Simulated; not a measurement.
# C₈H₄Ti: single points with varied inputs

How do the results and run time of C₈H₄Ti respond when the settings are drawn wide?

Program: an electronic-structure code, Gaussian basis. Level of theory: the settings change from run to run. These are calculated values, not measurements.

**1. The molecule**

The geometry comes from an earlier relaxation with PBE0-D4 in a triple-zeta def2 set; it is a stationary point, not always the lowest conformer.

13 atoms, charge 0, spin multiplicity 1.

Atoms are counted from 1 here; the program's logs count them from 0.

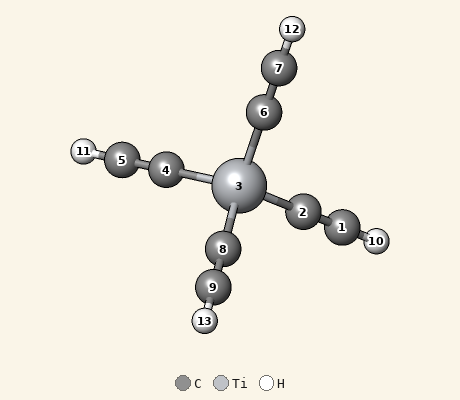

The structure; carbon grey, titanium light grey, hydrogen white; atoms are numbered from 1 in the order of the file.

Geometry (Å):

```
C     3.00929    0.44237   -1.07688
C     1.87516    0.27448   -0.67051
Ti    0.00216   -0.00267    0.00089
C    -1.05805   -1.01746   -1.37094
C    -1.70097   -1.63192   -2.20080
C    -0.86194    1.78083    0.32979
C    -1.38525    2.86066    0.52897
C     0.05301   -1.04843    1.71542
C     0.08282   -1.68180    2.75346
H     4.00441    0.58971   -1.43345
H    -2.26499   -2.17108   -2.92902
H    -1.84443    3.80815    0.70372
H     0.10908   -2.23754    3.66427
```

**2. r2SCAN/def2-TZVP**

Options: density fitting with def2-universal-jkfit, D4 dispersion.

Contents of in.yaml:

```yaml
crystal:
  periodic: [false, false, false]
  atoms:
    - {symbol: C, position_ang: [3.009290, 0.442370, -1.076880]}
    - {symbol: C, position_ang: [1.875160, 0.274476, -0.670515]}
    - {symbol: Ti, position_ang: [0.002159, -0.002673, 0.000893]}
    - {symbol: C, position_ang: [-1.058055, -1.017460, -1.370939]}
    - {symbol: C, position_ang: [-1.700967, -1.631923, -2.200802]}
    - {symbol: C, position_ang: [-0.861935, 1.780831, 0.329788]}
    - {symbol: C, position_ang: [-1.385255, 2.860661, 0.528965]}
    - {symbol: C, position_ang: [0.053013, -1.048426, 1.715416]}
    - {symbol: C, position_ang: [0.082825, -1.681797, 2.753455]}
    - {symbol: H, position_ang: [4.004409, 0.589712, -1.433451]}
    - {symbol: H, position_ang: [-2.264992, -2.171084, -2.929020]}
    - {symbol: H, position_ang: [-1.844426, 3.808151, 0.703721]}
    - {symbol: H, position_ang: [0.109075, -2.237536, 3.664269]}
basis:
  gaussian: {orbitals: def2-TZVP, fitting: {mean_field: def2-universal-jkfit}}
hamiltonian: {xc: {name: r2SCAN}, dispersion: d4}
```

Launch:

```
dft run in.yaml --threads 2 --pin off --events-out ev --progress --plain --max-ram 22528MiB --backend cuda --devices 0, --max-vram 18GiB
```

Output:

```text
Functional definition: r2SCAN
  name "r2SCAN"
  cite "Furness, Kaplan, Ning, Perdew & Sun, J. Phys. Chem. Lett. 11, 8208 (2020) doi:10.1021/acs.jpclett.0c02405"
  cite "Furness, Kaplan, Ning, Perdew & Sun, J. Phys. Chem. Lett. 11, 9248 (2020) doi:10.1021/acs.jpclett.0c03077"
  parent r2scan
  parameter k0 = 0.174
  parameter k1 = 0.065
  parameter a1 = 4.9479
  exchange = r2scan_x(k0 = k0, k1 = k1, a1 = a1)
  correlation = r2scan_c
936 factors; integrals over basis functions are off by at most 3.2e-1 eV
mean field evaluation 1: about -31441.7572 eV, gradient 1.0e2 eV
mean field evaluation 2: about -30939.7944 eV, gradient 5.5e2 eV
mean field evaluation 4: about -31427.9013 eV, gradient 1.4e2 eV
mean field evaluation 8: about -31465.9052 eV, gradient 1.0e0 eV
mean field evaluation 16: about -31465.9213 eV, gradient 4.4e-4 eV
mean field -31465.92134156 eV, -1156.3512809350 hartree, gradient 5.0e-5 eV, S^2 0.000000; 0 other end points of the search recorded, 0 dependent functions left out
reference -31465.92135789 eV, -1156.3512815350 hartree; 37, 37 occupied and 280, 280 virtual orbitals, 936 factors
Total energy: -31466.02187899 eV, -1156.3549756174 hartree
```

It took 4 s on 1 × H100 (card shared with other runs) with 2 threads of AMD EPYC 7R13, shared host; peak host memory 0.87 GiB.

**3. rPW86-PBE/def2-SVP**

Options: unrestricted orbitals, D3(BJ) dispersion.

Edit in.yaml of step 2 so:

```diff
@@ -17,3 +17,4 @@
 basis:
-  gaussian: {orbitals: def2-TZVP, fitting: {mean_field: def2-universal-jkfit}}
-hamiltonian: {xc: {name: r2SCAN}, dispersion: d4}
+  gaussian: {orbitals: def2-SVP}
+magnetization: {spin_polarized: true, initial_magnetization: 0}
+hamiltonian: {xc: {name: rPW86-PBE}, dispersion: d3bj}
```

Launch:

```
dft run in.yaml --threads 2 --pin off --events-out ev --progress --plain --max-ram 22528MiB --backend cpu
```

Output:

```text
Functional definition: rPW86-PBE
  name "rPW86-PBE"
  cite "Murray, Lee & Langreth, J. Chem. Theory Comput. 5, 2754 (2009) doi:10.1021/ct900365q"
  cite "Perdew, Burke & Ernzerhof, Phys. Rev. Lett. 77, 3865 (1996) doi:10.1103/PhysRevLett.77.3865"
  parent pbe
  exchange = rpw86_x
  correlation = pbe_c
1876 factors; their error is unknown
mean field evaluation 1: about -31467.2667 eV, gradient 6.7e1 eV
mean field evaluation 2: about -30930.9178 eV, gradient 3.1e2 eV
mean field evaluation 4: about -31409.2792 eV, gradient 1.5e2 eV
mean field evaluation 8: about -31493.7011 eV, gradient 1.0e-1 eV
mean field -31493.70119188 eV, -1157.3721716042 hartree, gradient 1.0e-5 eV, S^2 0.000000; 0 other end points of the search recorded, 0 dependent functions left out
reference -31493.70134358 eV, -1157.3721771792 hartree; 37, 37 occupied and 126, 126 virtual orbitals, 1876 factors
Total energy: -31494.07138040 eV, -1157.3857757813 hartree
```

Wall time 19 s (2 threads of AMD EPYC 7R13, shared host).

⟨S²⟩ 0.000.

**4. CCSD(T)/def2-TZVPP**

Options: atoms shaken by 0.08 Å, correlated electrons set to all, 4 DIIS vectors, the search for lower states set to light.

Contents of in.yaml:

```yaml
crystal:
  periodic: [false, false, false]
  atoms:
    - {symbol: C, position_ang: [2.953887, 0.455125, -1.154088]}
    - {symbol: C, position_ang: [1.879632, 0.255411, -0.615738]}
    - {symbol: Ti, position_ang: [-0.000642, 0.043738, 0.128474]}
    - {symbol: C, position_ang: [-1.054114, -0.940701, -1.404483]}
    - {symbol: C, position_ang: [-1.718303, -1.701015, -2.245779]}
    - {symbol: C, position_ang: [-0.928188, 1.902954, 0.339004]}
    - {symbol: C, position_ang: [-1.305756, 3.080930, 0.523961]}
    - {symbol: C, position_ang: [0.048069, -1.103431, 1.629654]}
    - {symbol: C, position_ang: [0.083797, -1.853960, 2.757499]}
    - {symbol: H, position_ang: [4.009557, 0.678307, -1.514617]}
    - {symbol: H, position_ang: [-2.213170, -2.172821, -3.036831]}
    - {symbol: H, position_ang: [-1.887648, 3.785225, 0.571282]}
    - {symbol: H, position_ang: [0.052421, -2.233280, 3.693786]}
basis:
  gaussian: {orbitals: def2-TZVPP}
hamiltonian: {xc: {name: HF}}
correlation: {method: ccsd_t, electrons: all, diis_vectors: 4}
scf: {lower_state_search: light}
```

Launch:

```
dft run in.yaml --threads 2 --pin off --events-out ev --progress --plain --max-ram 22528MiB --backend cuda --devices 0, --max-vram 18GiB
```

Output (excerpt; [...] marks lines left out):

```text
Functional definition: HF
  name "HF"
  cite "Fock, Z. Phys. 61, 126 (1930) doi:10.1007/BF01340294"
  parent pbe
[...]
2317 factors; integrals over basis functions are off by at most 1.1e-3 eV
[...]
mean field -31386.03921083 eV, -1153.4156667764 hartree, gradient 9.3e-6 eV, S^2 0.000000; 0 other end points of the search recorded, 0 dependent functions left out; unrestricted orbitals would lower it
reference -31386.03921083 eV, -1153.4156667764 hartree; 37, 37 occupied and 331, 331 virtual orbitals, 2317 factors
second order -49.76162132 eV of doubles, -0.00000000 eV of singles
cycle   1  -47.07422018 eV  change     2.7e0 eV  update   3.3e-1
[...]
cycle  13  -49.72227143 eV  change    4.8e-5 eV  update   6.2e-5
perturbative correction -3.22540045 eV, -0.1185312803 hartree
Total energy: -31438.98688270 eV, -1155.3614578287 hartree
```

It took 47 s on 1 × H100 (card shared with other runs) with 2 threads of AMD EPYC 7R13, shared host; peak host memory 3.3 GiB.

T1 0.019.

**5. r2SCAN/cc-pVDZ**

Set apart from the defaults: unrestricted orbitals, coordinates scaled by 0.92, rVV10 dispersion.

Contents of in.yaml:

```yaml
crystal:
  periodic: [false, false, false]
  atoms:
    - {symbol: C, position_ang: [2.768547, 0.406980, -0.990730]}
    - {symbol: C, position_ang: [1.725147, 0.252518, -0.616873]}
    - {symbol: Ti, position_ang: [0.001986, -0.002459, 0.000821]}
    - {symbol: C, position_ang: [-0.973410, -0.936064, -1.261264]}
    - {symbol: C, position_ang: [-1.564889, -1.501369, -2.024738]}
    - {symbol: C, position_ang: [-0.792981, 1.638364, 0.303405]}
    - {symbol: C, position_ang: [-1.274435, 2.631808, 0.486648]}
    - {symbol: C, position_ang: [0.048772, -0.964552, 1.578183]}
    - {symbol: C, position_ang: [0.076199, -1.547253, 2.533179]}
    - {symbol: H, position_ang: [3.684056, 0.542535, -1.318775]}
    - {symbol: H, position_ang: [-2.083792, -1.997397, -2.694698]}
    - {symbol: H, position_ang: [-1.696872, 3.503499, 0.647423]}
    - {symbol: H, position_ang: [0.100349, -2.058534, 3.371128]}
basis:
  gaussian: {orbitals: cc-pVDZ}
magnetization: {spin_polarized: true, initial_magnetization: 0}
hamiltonian: {xc: {name: r2SCAN}, dispersion: rvv10}
```

Launch:

```
dft run in.yaml --threads 2 --pin off --events-out ev --progress --plain --max-ram 22528MiB --backend cpu
```

Output (excerpt; [...] marks lines left out):

```text
Functional definition: r2SCAN+rVV10
  name "r2SCAN+rVV10"
  cite "Furness, Kaplan, Ning, Perdew & Sun, J. Phys. Chem. Lett. 11, 8208 (2020) doi:10.1021/acs.jpclett.0c02405"
  cite "Furness, Kaplan, Ning, Perdew & Sun, J. Phys. Chem. Lett. 11, 9248 (2020) doi:10.1021/acs.jpclett.0c03077"
  cite "Vydrov & Van Voorhis, J. Chem. Phys. 133, 244103 (2010) doi:10.1063/1.3521275"
  cite "Sabatini, Gorni & de Gironcoli, Phys. Rev. B 87, 041108(R) (2013) doi:10.1103/PhysRevB.87.041108"
  cite "Ning et al., Phys. Rev. B 106, 075422 (2022) doi:10.1103/PhysRevB.106.075422"
  parent "r2scan"
[...]
2137 factors; their error is unknown
[...]
mean field -31455.37551640 eV, -1155.9637290083 hartree, gradient 4.7e-5 eV, S^2 0.000000; 0 other end points of the search recorded, 0 dependent functions left out
reference -31455.37554612 eV, -1155.9637301007 hartree; 37, 37 occupied and 138, 138 virtual orbitals, 2137 factors
Total energy: -31455.37554612 eV, -1155.9637301007 hartree
```

Run time: 30 s. Hardware: 2 threads of AMD EPYC 7R13, shared host.

⟨S²⟩ 0.000.

**6. LC-wPBE/cc-pVDZ**

Set apart from the defaults: charge -1, multiplicity 2, coordinates scaled by 1.25, the search for lower states set to off.

Contents of in.yaml:

```yaml
crystal:
  periodic: [false, false, false]
  atoms:
    - {symbol: C, position_ang: [3.761613, 0.552962, -1.346101]}
    - {symbol: C, position_ang: [2.343950, 0.343095, -0.838143]}
    - {symbol: Ti, position_ang: [0.002699, -0.003342, 0.001116]}
    - {symbol: C, position_ang: [-1.322568, -1.271826, -1.713673]}
    - {symbol: C, position_ang: [-2.126208, -2.039904, -2.751003]}
    - {symbol: C, position_ang: [-1.077419, 2.226038, 0.412235]}
    - {symbol: C, position_ang: [-1.731569, 3.575827, 0.661206]}
    - {symbol: C, position_ang: [0.066266, -1.310533, 2.144270]}
    - {symbol: C, position_ang: [0.103531, -2.102246, 3.441819]}
    - {symbol: H, position_ang: [5.005511, 0.737140, -1.791814]}
    - {symbol: H, position_ang: [-2.831240, -2.713855, -3.661275]}
    - {symbol: H, position_ang: [-2.305532, 4.760188, 0.879651]}
    - {symbol: H, position_ang: [0.136343, -2.796921, 4.580337]}
basis:
  gaussian: {orbitals: cc-pVDZ}
total_charge: -1
magnetization: {spin_polarized: true, initial_magnetization: 1}
hamiltonian: {xc: {name: LC-wPBE}}
scf: {lower_state_search: off}
```

The command is unchanged.

Output (excerpt; [...] marks lines left out):

```text
Functional definition: LC-wPBE
  name "LC-wPBE"
  cite "Vydrov & Scuseria, J. Chem. Phys. 125, 234109 (2006) doi:10.1063/1.2409292"
  cite "Heyd & Scuseria, J. Chem. Phys. 120, 7274 (2004) doi:10.1063/1.1668634"
  cite "Ernzerhof & Perdew, J. Chem. Phys. 109, 3313 (1998) doi:10.1063/1.476928"
  cite "Perdew, Burke & Ernzerhof, Phys. Rev. Lett. 77, 3865 (1996) doi:10.1103/PhysRevLett.77.3865"
  parent pbe
[...]
2137 factors; their error is unknown
631 factors; integrals over basis functions are off by at most 6.0e-5 eV
[...]
mean field -31442.08027547 eV, -1155.4751379160 hartree, gradient 3.0e-6 eV, S^2 2.422082; 0 other end points of the search recorded, 0 dependent functions left out
reference -31442.08027548 eV, -1155.4751379165 hartree; 38, 37 occupied and 137, 138 virtual orbitals, 2137 factors
Total energy: -31442.08027548 eV, -1155.4751379165 hartree
Checks for a lower state left out: stability, starts, cluster_reference, orbital_swaps, neighbouring_geometries, increment
```

Run time: 20 s. Hardware: 2 threads of AMD EPYC 7R13, shared host.

⟨S²⟩ 2.422. The spin excess of 1.67 shows a contaminated determinant.

(Part 1 of 2 ends here.)
